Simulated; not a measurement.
**CH4BrClOSn (singlet): relaxing a cheap start**

Where does this start of CH4BrClOSn (singlet) end when it is relaxed?

Method: RKS PBE0/def2-SVP; program: unnamed code, Gaussian basis.

1 further run of the same task is left out (it didn't finish).

**1. The starting structure**

9 atoms, charge 0, spin multiplicity 1.

Atoms are counted from 1 here; the program's logs count them from 0.

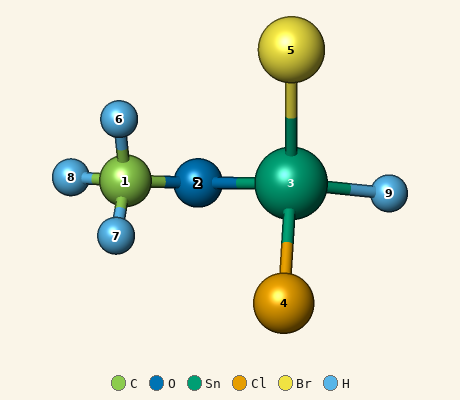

As it starts; colours as in the key; atoms are numbered from 1 in the order of the file.

The start is a generated structure. Sticks and bond lists go by distance. No spin-orbit coupling is included. Elements past krypton take def2 core potentials. 

**2. The run**

The input, in.yaml:

```yaml
crystal:
  periodic: [false, false, false]
  atoms:
    - {symbol: C, position_ang: [-1.367400, -0.293600, 0.145200]}
    - {symbol: O, position_ang: [-0.387600, -1.110100, -0.269100]}
    - {symbol: Sn, position_ang: [1.287600, -0.073900, -0.204200]}
    - {symbol: Cl, position_ang: [1.766900, 0.703900, 2.001400]}
    - {symbol: Br, position_ang: [1.209300, 1.881300, -1.782900]}
    - {symbol: H, position_ang: [-1.498400, 0.636000, -0.556200]}
    - {symbol: H, position_ang: [-1.234000, 0.096300, 1.183200]}
    - {symbol: H, position_ang: [-2.336800, -0.786900, 0.089700]}
    - {symbol: H, position_ang: [2.648900, -1.099400, -0.624300]}
basis:
  gaussian: {orbitals: def2-SVP}
hamiltonian: {xc: pbe0}
relax: {f_tol: 0.01, max_steps: 150}
```

On the command line:

```
> dft run in.yaml --threads 1 --pin off --events-out ev --progress --plain --max-ram 16896MiB --backend cuda --devices 0, --max-vram 18GiB
```

The log of the run:

```text
Functional definition: PBE0
  name "PBE0"
  cite "Adamo & Barone, J. Chem. Phys. 110, 6158 (1999) doi:10.1063/1.478522"
  cite "Perdew, Burke & Ernzerhof, Phys. Rev. Lett. 77, 3865 (1996) doi:10.1103/PhysRevLett.77.3865"
  parent pbe
  parameter a = 0.25
  parameter kappa = 0.804
  parameter beta = 0.06672455060314922
  exchange = (1 - a)*pbe_x(kappa = kappa, mu = beta*pi^2/3) + a*exact_x
  correlation = pbe_c(beta = beta)
1389 factors; integrals over basis functions are off by at most 3.4e-4 eV
mean field evaluation 1: about -91516.1200 eV, gradient 4.7e1 eV
mean field evaluation 2: about -91494.8359 eV, gradient 1.1e2 eV
mean field evaluation 4: about -91521.0030 eV, gradient 6.5e0 eV
mean field evaluation 8: about -91521.1358 eV, gradient 1.1e-1 eV
mean field evaluation 16: about -91521.1358 eV, gradient 1.9e-5 eV
mean field -91521.13583617 eV, -3363.3397067253 hartree, gradient 1.9e-5 eV, S^2 0.000000; 0 other end points of the search recorded, 0 dependent functions left out
the calculation of the forces begins
reference -91521.13586534 eV, -3363.3397077973 hartree; 46, 46 occupied and 78, 78 virtual orbitals, 1389 factors
relax step   1: F+E_penalty+E_count = -91521.13583617 eV  Δ(F+E_penalty+E_count) = +0.000e0 eV  max|allowed force component| = 3.022e0 eV/Å  Δτ_max = 0.0000 Å  (28 SCF iters, accepted)
these checks for a lower state are left out or cut short: starts, cluster_reference, orbital_swaps, neighbouring_geometries, increment
1389 factors; integrals over basis functions are off by at most 3.4e-4 eV
mean field -91521.47185255 eV, -3363.3520550993 hartree, gradient 9.5e-6 eV, S^2 0.000000; 0 other end points of the search recorded, 0 dependent functions left out
the calculation of the forces begins
reference -91521.47188203 eV, -3363.3520561828 hartree; 46, 46 occupied and 78, 78 virtual orbitals, 1389 factors
relax step   2: F+E_penalty+E_count = -91521.47185255 eV  Δ(F+E_penalty+E_count) = -3.360e-1 eV  max|allowed force component| = 1.102e0 eV/Å  Δτ_max = 0.1984 Å  (30 SCF iters, accepted)
these checks for a lower state are left out or cut short: starts, cluster_reference, orbital_swaps, neighbouring_geometries, increment
1389 factors; integrals over basis functions are off by at most 3.3e-4 eV
mean field -91521.52556075 eV, -3363.3540288395 hartree, gradient 1.5e-5 eV, S^2 0.000000; 0 other end points of the search recorded, 0 dependent functions left out
the calculation of the forces begins
reference -91521.52559036 eV, -3363.3540299275 hartree; 46, 46 occupied and 78, 78 virtual orbitals, 1389 factors
relax step   3: F+E_penalty+E_count = -91521.52556075 eV  Δ(F+E_penalty+E_count) = -5.371e-2 eV  max|allowed force component| = 5.084e-1 eV/Å  Δτ_max = 0.0814 Å  (31 SCF iters, accepted)
these checks for a lower state are left out or cut short: starts, cluster_reference, orbital_swaps, neighbouring_geometries, increment
1389 factors; integrals over basis functions are off by at most 3.2e-4 eV
mean field evaluation 32: about -91521.4686 eV, gradient 3.7e0 eV
mean field -91521.54072825 eV, -3363.3545862348 hartree, gradient 1.5e-5 eV, S^2 0.000000; 0 other end points of the search recorded, 0 dependent functions left out
the calculation of the forces begins
reference -91521.54075806 eV, -3363.3545873302 hartree; 46, 46 occupied and 78, 78 virtual orbitals, 1389 factors
relax step   4: F+E_penalty+E_count = -91521.54072825 eV  Δ(F+E_penalty+E_count) = -1.517e-2 eV  max|allowed force component| = 1.216e-1 eV/Å  Δτ_max = 0.0787 Å  (30 SCF iters, accepted)
these checks for a lower state are left out or cut short: starts, cluster_reference, orbital_swaps, neighbouring_geometries, increment
1389 factors; integrals over basis functions are off by at most 3.2e-4 eV
mean field -91521.54243634 eV, -3363.3546490058 hartree, gradient 1.6e-5 eV, S^2 0.000000; 0 other end points of the search recorded, 0 dependent functions left out
the calculation of the forces begins
reference -91521.54246620 eV, -3363.3546501034 hartree; 46, 46 occupied and 78, 78 virtual orbitals, 1389 factors
relax step   5: F+E_penalty+E_count = -91521.54243634 eV  Δ(F+E_penalty+E_count) = -1.708e-3 eV  max|allowed force component| = 6.628e-2 eV/Å  Δτ_max = 0.0284 Å  (31 SCF iters, accepted)
these checks for a lower state are left out or cut short: starts, cluster_reference, orbital_swaps, neighbouring_geometries, increment
1389 factors; integrals over basis functions are off by at most 3.2e-4 eV
mean field -91521.54264197 eV, -3363.3546565628 hartree, gradient 1.6e-5 eV, S^2 0.000000; 0 other end points of the search recorded, 0 dependent functions left out
the calculation of the forces begins
reference -91521.54267188 eV, -3363.3546576617 hartree; 46, 46 occupied and 78, 78 virtual orbitals, 1389 factors
relax step   6: F+E_penalty+E_count = -91521.54264197 eV  Δ(F+E_penalty+E_count) = -2.056e-4 eV  max|allowed force component| = 5.623e-2 eV/Å  Δτ_max = 0.0156 Å  (31 SCF iters, accepted)
these checks for a lower state are left out or cut short: starts, cluster_reference, orbital_swaps, neighbouring_geometries, increment
1389 factors; integrals over basis functions are off by at most 3.2e-4 eV
mean field -91521.54281006 eV, -3363.3546627400 hartree, gradient 1.3e-5 eV, S^2 0.000000; 0 other end points of the search recorded, 0 dependent functions left out
the calculation of the forces begins
reference -91521.54283995 eV, -3363.3546638384 hartree; 46, 46 occupied and 78, 78 virtual orbitals, 1389 factors
relax step   7: F+E_penalty+E_count = -91521.54281006 eV  Δ(F+E_penalty+E_count) = -1.681e-4 eV  max|allowed force component| = 2.586e-2 eV/Å  Δτ_max = 0.0063 Å  (24 SCF iters, accepted)
these checks for a lower state are left out or cut short: starts, cluster_reference, orbital_swaps, neighbouring_geometries, increment
1389 factors; integrals over basis functions are off by at most 3.2e-4 eV
mean field evaluation 64: about -91521.5428 eV, gradient 2.1e-5 eV
mean field -91521.54283962 eV, -3363.3546638260 hartree, gradient 2.1e-5 eV, S^2 0.000000; 0 other end points of the search recorded, 0 dependent functions left out
the calculation of the forces begins
reference -91521.54286950 eV, -3363.3546649241 hartree; 46, 46 occupied and 78, 78 virtual orbitals, 1389 factors
relax step   8: F+E_penalty+E_count = -91521.54283962 eV  Δ(F+E_penalty+E_count) = -2.955e-5 eV  max|allowed force component| = 2.148e-3 eV/Å  Δτ_max = 0.0043 Å  (23 SCF iters, accepted)
1389 factors; integrals over basis functions are off by at most 3.2e-4 eV
mean field -91521.54283962 eV, -3363.3546638260 hartree, gradient 2.1e-5 eV, S^2 0.000000; 1 other end points of the search recorded, 0 dependent functions left out
the calculation of the forces begins
reference -91521.54286950 eV, -3363.3546649241 hartree; 46, 46 occupied and 78, 78 virtual orbitals, 1389 factors
Total energy: -91521.54286950 eV, -3363.3546649241 hartree
Atom 0 at    -1.474573    -0.253399     0.151067 Å, force     0.001206     0.001540    -0.002148 eV/Å
Atom 1 at    -0.299761    -0.932390    -0.213041 Å, force     0.000796    -0.001088     0.001269 eV/Å
Atom 2 at     1.460827    -0.062884    -0.221414 Å, force     0.000054     0.001033     0.000837 eV/Å
Atom 3 at     1.860171     0.751987     1.938016 Å, force     0.000507     0.000103     0.000594 eV/Å
Atom 4 at     1.370543     1.903783    -1.730795 Å, force    -0.000630     0.000192     0.000217 eV/Å
Atom 5 at    -1.691496     0.604334    -0.512254 Å, force    -0.000100    -0.001327     0.000794 eV/Å
Atom 6 at    -1.444358     0.115278     1.192766 Å, force    -0.001325     0.000644    -0.000177 eV/Å
Atom 7 at    -2.313454    -0.963021     0.068217 Å, force    -0.001600     0.000065     0.000204 eV/Å
Atom 8 at     2.620602    -1.210088    -0.689762 Å, force     0.001092    -0.001163    -0.001591 eV/Å
Dipole moment:    -0.006243    -0.190621    -0.108366 e Å
```

Wall time 23 s (1 × NVIDIA H100 80GB HBM3 with 1 thread of AMD EPYC 7R13 (Zen 3), shared host); peak host memory 0.88 GiB.

The steps of the relaxation:

| step | energy from step 1 (eV) | largest force component (eV/Å) |
| --- | --- | --- |
| 1 | 0.0000 | 3.0223 |
| 2 | -0.3360 | 1.1016 |
| 3 | -0.3897 | 0.5084 |
| 4 | -0.4049 | 0.1216 |
| 5 | -0.4066 | 0.0663 |
| 6 | -0.4068 | 0.0562 |
| 7 | -0.4070 | 0.0259 |
| 8 | -0.4070 | 0.0021 |

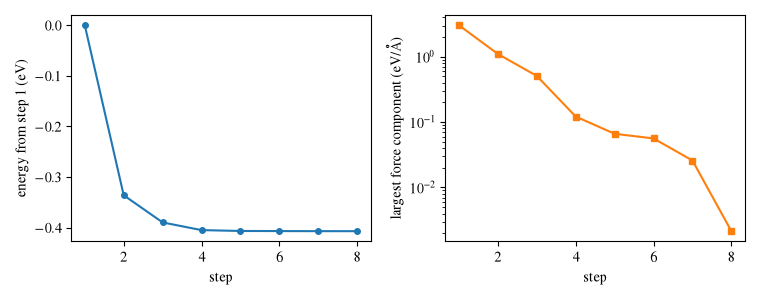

Energy and largest force along the relaxation.

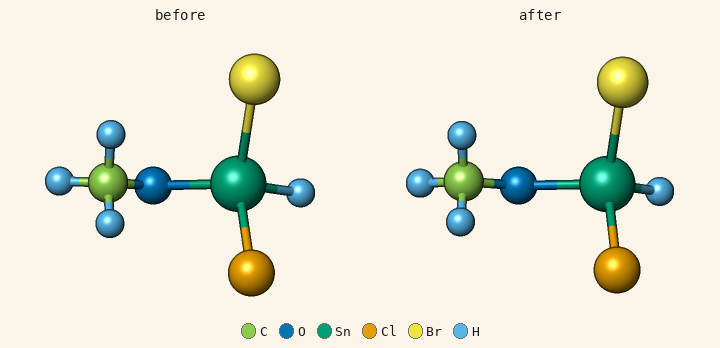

The geometry before (left) and after (right).

Distances of close pairs at the start and the end, largest changes first:

| bond | before (Å) | after (Å) | change (Å) |
| --- | --- | --- | --- |
| C1–H6 | 1.172 | 1.106 | -0.066 |
| C1–O2 | 1.341 | 1.405 | +0.064 |
| Sn3–H9 | 1.755 | 1.697 | -0.058 |
| Sn3–Cl4 | 2.387 | 2.342 | -0.045 |
| Sn3–Br5 | 2.514 | 2.481 | -0.033 |
| C1–H8 | 1.089 | 1.102 | +0.013 |
| C1–H7 | 1.117 | 1.105 | -0.011 |
| O2–Sn3 | 1.971 | 1.964 | -0.007 |

Mulliken charges at the end point, from the report:

| atom | value (e) |
| --- | --- |
| C1 | 0.12 |
| O2 | -0.56 |
| Sn3 | 0.88 |
| Cl4 | -0.28 |
| Br5 | -0.26 |
| H6 | 0.04 |
| H7 | 0.04 |
| H8 | 0.05 |
| H9 | -0.04 |

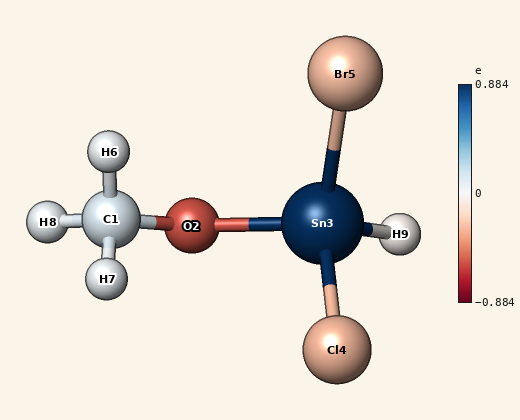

Mulliken charges at the end point, from the report, as colours on the atoms.

At the end: Bond lengths: C1–O2 1.405 Å, C1–H6 1.106 Å, C1–H7 1.105 Å, C1–H8 1.102 Å, O2–Sn3 1.964 Å, Sn3–Cl4 2.342 Å, Sn3–Br5 2.481 Å, Sn3–H9 1.697 Å. Angles: O2–C1–H6 112.5°, O2–C1–H7 112.5°, O2–C1–H8 107.8°, H6–C1–H7 108.2°, H6–C1–H8 107.8°, H7–C1–H8 107.8°, C1–O2–Sn3 122.5°, O2–Sn3–Cl4 107.6°, O2–Sn3–Br5 108.7°, O2–Sn3–H9 108.3°, Cl4–Sn3–Br5 106.9°, Cl4–Sn3–H9 111.9°, Br5–Sn3–H9 113.1°.

**3. What came out**

| quantity | value |
| --- | --- |
| steps | 8 |
| energy gained | 0.407 eV |
| shift from the start (rms) | 0.171 Å |
| total energy | -91521.5429 eV |
| dipole moment | 1.05 D |

In words: The bonds of the start are those of the end. C1–H6 went from 1.172 to 1.106 Å. No vibrations were run, so this is a stationary point, not a proven minimum, and this spin need not be the ground state's.
